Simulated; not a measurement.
**Run report: MgFe₂Mo₂Cl₂O₈, field-gradient calculation (part 1 of 2)**

MgFe₂Mo₂Cl₂O₈ (C2/m, 15 atoms in the cell), computed with DFT, PBE, plane-wave PAW, default files, scalar-relativistic, spin-polarised.

The structure derives from a Materials Project entry. Figures and captions count atoms from 1; the log counts them from 0 in places.

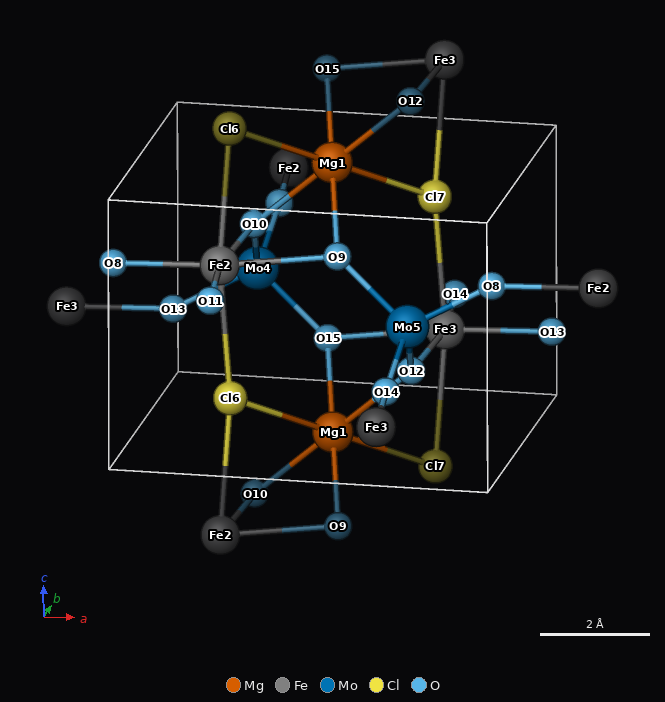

*The structure as given in the input (ball-and-stick view of the cell of the calculation, seen slightly off an axis; neighbours outside the cell are drawn fainter; atoms are numbered from 1 in the order of the input).*

**Summary**

| quantity | value |
| --- | --- |
| outcome | converged |
| space group (tolerance 0.01 Å) | C2/m (12) |
| electrons treated | 132 |
| free energy | −27501.3133 eV |
| Fermi energy | 5.726 eV |
| net moment of the cell | 8.00 μB |
| integrated absolute moment | 8.07 μB |
| pressure | −3.28 GPa |
| field gradient V_zz (10²¹ V/m²) | Mg 1.36, Fe 12.60, Fe 12.60, Mo −2.20, Mo −2.20, Cl 10.63, Cl 10.63, O 3.51 (the first 8 of 15 sites) |
| largest force (length of the vector) | 0.580 eV/Å |
| hardware | 1 thread of Arm Neoverse V2, 24 GiB of memory available, shared host |
| wall time | 95 s |
| peak memory | 0.95 GiB |

Warnings of the run: the field gradients leave out spin–orbit coupling.

**The input**
```yaml
crystal:
  lattice:
    - [5.0328546526, -5.0164868583, 0.0]
    - [5.0328546526, 5.0164868583, 0.0]
    - [-0.109600932, 0.0, 5.1734149858]
  atoms:
    - { symbol: Mg, position: [0.5, 0.5, 0.0] }
    - { symbol: Fe, position: [0.24836, 0.24836, 0.688499], spin: 4.0 }
    - { symbol: Fe, position: [0.75164, 0.75164, 0.311501], spin: 4.0 }
    - { symbol: Mo, position: [0.258016, 0.741984, 0.5] }
    - { symbol: Mo, position: [0.741984, 0.258016, 0.5] }
    - { symbol: Cl, position: [0.2712905, 0.2712905, 0.189552] }
    - { symbol: Cl, position: [0.7287095, 0.7287095, 0.810448] }
    - { symbol: O, position: [0.962177, 0.275552, 0.662889] }
    - { symbol: O, position: [0.553076, 0.282883, 0.734564] }
    - { symbol: O, position: [0.282883, 0.553076, 0.734564] }
    - { symbol: O, position: [0.275552, 0.962177, 0.662889] }
    - { symbol: O, position: [0.717117, 0.446924, 0.265436] }
    - { symbol: O, position: [0.037823, 0.724448, 0.337111] }
    - { symbol: O, position: [0.724448, 0.037823, 0.337111] }
    - { symbol: O, position: [0.446924, 0.717117, 0.265436] }
magnetization:
  spin_polarized: true
kpoints:
  mp_grid: { grid: [3, 3, 5] }
scf:
  occupations: { method: fermi_dirac, width: 0.02 }
hamiltonian:
  xc: pbe
  pseudopotentials: { kind: paw }
output:
  forces: true
  stress: true
  populations: true
  efg:
    quadrupole_moments_barn: { Mg: 0.1994, Fe: 0.16, Mo: -0.022, Cl: -0.08112, O: -0.02558 }
    contact_densities: true
```

Launch command:
```bash
dft run input.yaml --threads 1 --pin off --max-ram 3072MiB --backend cpu --events-out ev --progress --plain --runs-dir out
```

**What the program printed**
```
Mo: output.efg is read without spin–orbit coupling, which moves field gradients at and beside such atoms by some per cent and up to a factor of two; PAW files take it under magnetization.noncollinear and magnetization.spin_orbit
Engine: dft, aarch64-unknown-linux-gnu
Pseudopotentials: kind: paw
Pseudopotential: Mg, paw, valence charge 10, recommended cutoff 420 eV (normal), Mg.paw
Pseudopotential: Fe, paw, valence charge 16, recommended cutoff 420 eV (normal), Fe.paw
Pseudopotential: Mo, paw, valence charge 14, recommended cutoff 420 eV (normal), Mo.paw
Pseudopotential: Cl, paw, valence charge 7, recommended cutoff 420 eV (normal), Cl.paw
Pseudopotential: O, paw, valence charge 6, recommended cutoff 420 eV (normal), O.paw
Functional definition: PBE
  parameter kappa = 0.804
  parameter beta = 0.06672455060314922
  exchange = pbe_x(kappa = kappa, mu = beta*pi^2/3)
  correlation = pbe_c(beta = beta)
Crystal: 15 atoms, lattice volume = 261.229 Å³
Basis set: ecut = 420 eV, 5109 PW (Γ), exchange–correlation on 96×96×72 points (8 copies of the dense FFT grid, shifted against one another)
Bands: 85, of which v1, the nominal top of the filled ones, is band 66 counted from 1 (65 counted from 0)
Symmetry: 4 space group operations
Space group: C2/m (ITA 12), of the structure as read, at distance tolerance 6.4e-5 Å
Magnetic group: BNS 12.58 (UNI 65), of the structure as read, at distance tolerance 6.4e-5 Å
k-points: 16 of 45
Non-local potential: Mg, projectors of the file, l = 0: 3, l = 1: 2, l = 2: 1
Non-local potential: Fe, projectors of the file, l = 0: 3, l = 1: 2, l = 2: 3, l = 3: 1
Non-local potential: Mo, projectors of the file, l = 0: 3, l = 1: 2, l = 2: 2, l = 3: 1
Non-local potential: Cl, projectors of the file, l = 0: 2, l = 1: 2, l = 2: 2
Non-local potential: O, projectors of the file, l = 0: 2, l = 1: 2, l = 2: 1
PAW form: soft (Blöchl's): semilocal exchange-correlation on the pseudo side does not see the compensation charge
PAW one-centre angular grid: Mg, 110 points (default); XC on 64 Gauss nodes
PAW one-centre angular grid: Fe, 590 points (default); XC on 64 Gauss nodes
PAW one-centre angular grid: Mo, 590 points (default); XC on 64 Gauss nodes
PAW one-centre angular grid: Cl, 110 points (default); XC on 64 Gauss nodes
PAW one-centre angular grid: O, 110 points (default); XC on 64 Gauss nodes
Initial density: superposition of atomic densities (chi_scale 0.1, normalization cell, long waves kept (reshape's long-wave potential 0.21 eV rms))
Starting moments: Σ|m| = 8 μB on 2 of 15 sites
Initial wavefunctions: pseudopotential atomic-orbital guess
Functional: x = pbe(κ = 0.804, μ = 0.2195149727645171), c = pbe(β = 0.06672455060314922)
SCF iter   1: F=—  HF=-27511.098803 eV  |F-HF|=—  |Δ(HF+E_count)|=         —  Δρ=7.28e-2 (↑6.28e-2 ↓7.28e-2)  dr2=6.70e1  dr2_m=6.12e-1  M=8.000 μB ∫|m|=8.001 μB  β_m=0.30  ethr=3.10e-3  ⟨swp⟩=6.4  Hψ=10357  notcnv=0  defer=10
Mixer restart at iter 1: flushing history
preconditioner: auto → Kerker (q_TF=auto, 2.435 Å⁻¹)  [metal: Δε(μ)=0.005 eV  Ē_g=11.046 eV  σ=0.020 eV  W_gap=0.07  n_scr=64 (ndim 8)  ℏωp=22.0 eV  f_vac=0.139  D(μ)=17.75/eV (n_scr^D=182)]
spin=Collinear: Kerker preconditioning applied to the charge; magnetization (m = ρ↑ − ρ↓) channel mixes plain (no charge-response kernel on spin).
SCF iter   2: F=—  HF=-27504.094554 eV  |F-HF|=—  |Δ(HF+E_count)|=    7.00e0  Δρ=3.34e-2 (↑2.85e-2 ↓3.34e-2)  dr2=1.83e1  dr2_m=1.61e-1  M=8.000 μB ∫|m|=8.007 μB  β_m=0.40  ethr=3.10e-3  ⟨swp⟩=3.0  Hψ=5652  notcnv=0  defer=379
SCF iter   3: F=—  HF=-27501.789465 eV  |F-HF|=—  |Δ(HF+E_count)|=    2.31e0  Δρ=1.57e-2 (↑1.28e-2 ↓1.57e-2)  dr2=2.96e0  dr2_m=3.47e-2  M=8.000 μB ∫|m|=8.030 μB  β_m=0.55  ethr=3.10e-3  ⟨swp⟩=3.0  Hψ=4786  notcnv=0  defer=356
SCF iter   4: F=—  HF=-27501.394668 eV  |F-HF|=—  |Δ(HF+E_count)|=   3.95e-1  Δρ=1.18e-2 (↑8.46e-3 ↓1.18e-2)  dr2=1.38e0  dr2_m=2.72e-2  M=8.000 μB ∫|m|=8.064 μB  β_m=0.52  ethr=2.24e-3  ⟨swp⟩=2.2  Hψ=3916  notcnv=0  defer=356
SCF iter   5: F=—  HF=-27501.270116 eV  |F-HF|=—  |Δ(HF+E_count)|=   1.25e-1  Δρ=7.50e-3 (↑2.96e-3 ↓7.50e-3)  dr2=3.88e-1  dr2_m=2.57e-2  M=8.000 μB ∫|m|=8.089 μB  β_m=0.76  ethr=1.05e-3  ⟨swp⟩=2.1  Hψ=3576  notcnv=0  defer=353
SCF iter   6: F=—  HF=-27501.297891 eV  |F-HF|=—  |Δ(HF+E_count)|=   2.78e-2  Δρ=4.05e-3 (↑2.57e-3 ↓4.05e-3)  dr2=9.44e-2  dr2_m=5.34e-3  M=8.000 μB ∫|m|=8.084 μB  β_m=0.80  ethr=2.94e-4  ⟨swp⟩=2.5  Hψ=4556  notcnv=0  defer=353
SCF iter   7: F=—  HF=-27501.312454 eV  |F-HF|=—  |Δ(HF+E_count)|=   1.46e-2  Δρ=2.96e-3 (↑2.21e-3 ↓2.96e-3)  dr2=8.78e-2  dr2_m=2.20e-3  M=8.000 μB ∫|m|=8.074 μB  β_m=0.77  ethr=7.15e-5  ⟨swp⟩=2.1  Hψ=4817  notcnv=0  defer=352
SCF iter   8: F=—  HF=-27501.310502 eV  |F-HF|=—  |Δ(HF+E_count)|=   1.95e-3  Δρ=1.52e-3 (↑8.64e-4 ↓1.52e-3)  dr2=1.89e-2  dr2_m=7.44e-4  M=8.000 μB ∫|m|=8.069 μB  β_m=0.89  ethr=6.66e-5  ⟨swp⟩=2.4  Hψ=4093  notcnv=0  defer=352
SCF iter   9: F=—  HF=-27501.312348 eV  |F-HF|=—  |Δ(HF+E_count)|=   1.85e-3  Δρ=4.62e-4 (↑3.73e-4 ↓4.62e-4)  dr2=5.69e-3  dr2_m=7.91e-5  M=8.000 μB ∫|m|=8.068 μB  β_m=0.94  ethr=1.43e-5  ⟨swp⟩=2.0  Hψ=3946  notcnv=0  defer=352
SCF iter  10: F=—  HF=-27501.312958 eV  |F-HF|=—  |Δ(HF+E_count)|=   6.10e-4  Δρ=3.12e-4 (↑1.80e-4 ↓3.12e-4)  dr2=9.24e-4  dr2_m=5.22e-5  M=8.000 μB ∫|m|=8.068 μB  β_m=0.97  ethr=4.31e-6  ⟨swp⟩=2.2  Hψ=3736  notcnv=0  defer=352
SCF iter  11: F=—  HF=-27501.313159 eV  |F-HF|=—  |Δ(HF+E_count)|=   2.01e-4  Δρ=1.69e-4 (↑1.69e-4 ↓1.66e-4)  dr2=3.57e-4  dr2_m=3.77e-6  M=8.000 μB ∫|m|=8.070 μB  β_m=0.86  ethr=7.00e-7  ⟨swp⟩=2.0  Hψ=4944  notcnv=0  defer=352
SCF iter  12: F=—  HF=-27501.313098 eV  |F-HF|=—  |Δ(HF+E_count)|=   6.03e-5  Δρ=1.73e-4 (↑1.13e-4 ↓1.73e-4)  dr2=1.62e-4  dr2_m=9.66e-6  M=8.000 μB ∫|m|=8.069 μB  β_m=0.86  ethr=2.71e-7  ⟨swp⟩=2.0  Hψ=5024  notcnv=0  defer=352
SCF iter  13: F=—  HF=-27501.313102 eV  |F-HF|=—  |Δ(HF+E_count)|=   3.76e-6  Δρ=6.04e-5 (↑4.29e-5 ↓6.04e-5)  dr2=4.14e-5  dr2_m=1.17e-6  M=8.000 μB ∫|m|=8.069 μB  β_m=0.93  ethr=1.22e-7  ⟨swp⟩=2.0  Hψ=4611  notcnv=0  defer=352
SCF iter  14: F=—  HF=-27501.313316 eV  |F-HF|=—  |Δ(HF+E_count)|=   2.14e-4  Δρ=4.31e-5 (↑4.22e-5 ↓4.31e-5)  dr2=2.49e-5  dr2_m=2.10e-7  M=8.000 μB ∫|m|=8.069 μB  β_m=0.83  ethr=3.13e-8  ⟨swp⟩=2.0  Hψ=4756  notcnv=0  defer=352
SCF iter  15: F=—  HF=-27501.313315 eV  |F-HF|=—  |Δ(HF+E_count)|=   1.35e-6  Δρ=1.69e-5 (↑1.03e-5 ↓1.69e-5)  dr2=2.89e-6  dr2_m=6.97e-8  M=8.000 μB ∫|m|=8.069 μB  β_m=0.89  ethr=1.88e-8  ⟨swp⟩=2.0  Hψ=3609  notcnv=0  defer=352
SCF iter  16: F=—  HF=-27501.313315 eV  |F-HF|=—  |Δ(HF+E_count)|=   4.02e-7  Δρ=4.92e-6 (↑4.11e-6 ↓4.92e-6)  dr2=5.05e-7  dr2_m=6.70e-9  M=8.000 μB ∫|m|=8.069 μB  β_m=0.94  ethr=2.19e-9  ⟨swp⟩=2.0  Hψ=3819  notcnv=0  defer=352
SCF iter  17: F=—  HF=-27501.313315 eV  |F-HF|=—  |Δ(HF+E_count)|=   2.10e-7  Δρ=3.85e-6 (↑2.01e-6 ↓3.85e-6)  dr2=1.48e-7  dr2_m=6.21e-9  M=8.000 μB ∫|m|=8.069 μB  β_m=0.97  ethr=3.83e-10  ⟨swp⟩=2.1  Hψ=3644  notcnv=0  defer=352
SCF iter  18: F=-27501.313316 eV  HF=-27501.313316 eV  |F-HF|=8.00e-10  |Δ(HF+E_count)|=   4.75e-8  Δρ=3.06e-6 (↑8.50e-7 ↓3.06e-6)  dr2=2.78e-8  dr2_m=5.23e-9  M=8.000 μB ∫|m|=8.069 μB  ethr=7.58e-11  ⟨swp⟩=12.6  Hψ=11640  notcnv=0
SCF 1 converged in 18 iterations: F = -27501.313316 eV  dr2 = 2.78e-8
  greatest PAW one-centre occupation: 1.005 electrons in one spin orbital (limit 2), on the Fe atom at site 2 (counted from 0), in its partial waves of l = 1
```

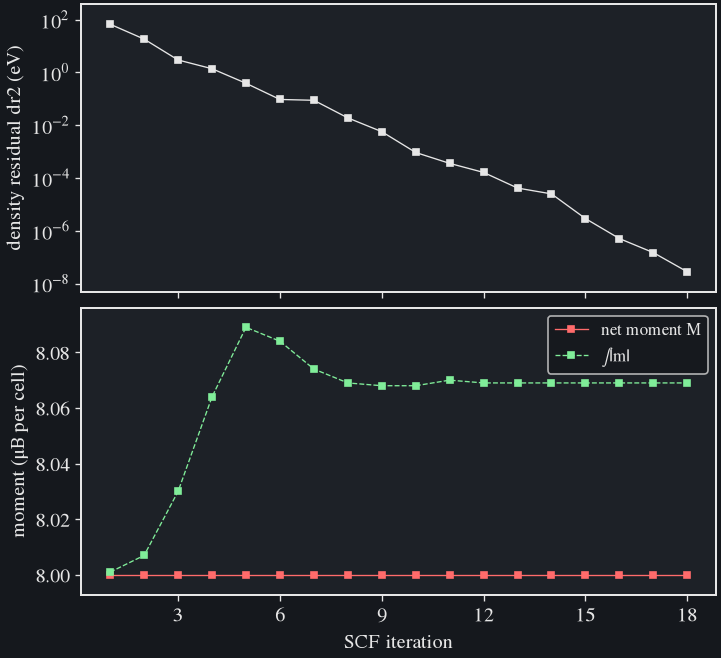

*Convergence of the self-consistent field: density residual dr2 and magnetic moment against the SCF iteration.*

The residual falls at every step. The net moment stays at 8.0 μB per cell.

```
SCF converged after 18 iterations
Magnetization: 8.0000 μB (70.0000 up, 62.0000 down)
Absolute magnetization: 8.0726 μB (∫|ρ↑−ρ↓|, with the PAW one-centre terms)
Spin contamination: 0.0710 ħ² per cell (⟨S²⟩ above its minimum at these occupations)
Per-site moments (μB) at R_I (Å): [(-8.941813526719819e-5, 0.8610571554750778), (3.3182470404204687, 0.8434165189221264), (3.318247040420468, 0.8434165189221262), (0.01768377512564163, 0.7301091081142981), (0.017683775125641704, 0.7301091081142981), (0.07091729579504412, 1.040080491260159), (0.07091729579504397, 1.040080491260159), (0.051360912064206767, 0.7301091081142981), (0.03645025551042629, 0.754698269135871), (0.03645025551042645, 0.754698269135871), (0.0513609120642067, 0.7301091081142981), (0.03645025551042624, 0.7546982691358711), (0.051360912064206427, 0.7301091081142984), (0.05136091206420687, 0.7301091081142984), (0.03645025551042644, 0.7546982691358711)]
Free energy (F): -27501.313316 eV
Harris-Foulkes:  -27501.313316 eV  (|F-HF|=8.00e-10)
Internal energy: -27501.307040 eV  (E = F + TS)
E sigma→0 (E₀):  -27501.310178 eV
Entropy (-TS):   -0.006275 eV (-0.418 meV/atom)
Fermi energy:    5.725792 eV
--- Per-component energies (eV) ---
  E_band       = -2023.207553
  E_kinetic    = 3336.926590
  E_local      = -17189.465002  (includes V_loc(G=0)·N_el)
  E_nonlocal   = 1279.163001
  E_hartree    = 6762.001657
  E_xc         = -1418.651642
  E_vxc        = -1771.746861  (∫ρ·V_xc dr)
  E_paw        = -12017.073727  (= ΣΔE_a)
  E_vpaw       = -1202.114447  (= ΣTr[D̂ρ^β])
  E_aug_tail   = 0.021556  (compensation charges beyond the density's cutoff)
  E_ewald      = -8254.229474
  E_smearing   = -0.006275  (= −TS)
  E_closure    = -0.000000  (closes the sum)
  Σ components = -27501.313316   (vs F -27501.313316, Δ=0.00e0)
--- Forces (eV/Å), atoms counted from 1 ---
  atom   1  Mg     0.00000000     0.00000000     0.00000000
  atom   2  Fe    -0.21079158     0.00000000    -0.04918208
  atom   3  Fe     0.21079158     0.00000000     0.04918208
  atom   4  Mo     0.00000000    -0.17697337     0.00000000
  atom   5  Mo     0.00000000     0.17697337     0.00000000
  atom   6  Cl    -0.00672715     0.00000000     0.05167466
  atom   7  Cl     0.00672715     0.00000000    -0.05167466
  atom   8  O     -0.05358190    -0.10935060    -0.26901747
  atom   9  O      0.11945844    -0.26136614    -0.50339569
  atom  10  O      0.11945844     0.26136614    -0.50339569
  atom  11  O     -0.05358190     0.10935060    -0.26901747
  atom  12  O     -0.11945844    -0.26136614     0.50339569
  atom  13  O      0.05358190     0.10935060     0.26901747
  atom  14  O      0.05358190    -0.10935060     0.26901747
  atom  15  O     -0.11945844     0.26136614     0.50339569
  max |Σ_I F_I| component: 5.55e-17 eV/Å
--- Stress (GPa, compression-positive) ---
       -3.371222       0.000000      -0.207638
        0.000000      -3.716300       0.000000
       -0.207705       0.000000      -2.744806
  P = ⅓ Tr σ = -3.2774 GPa (-32.774 kbar)
```
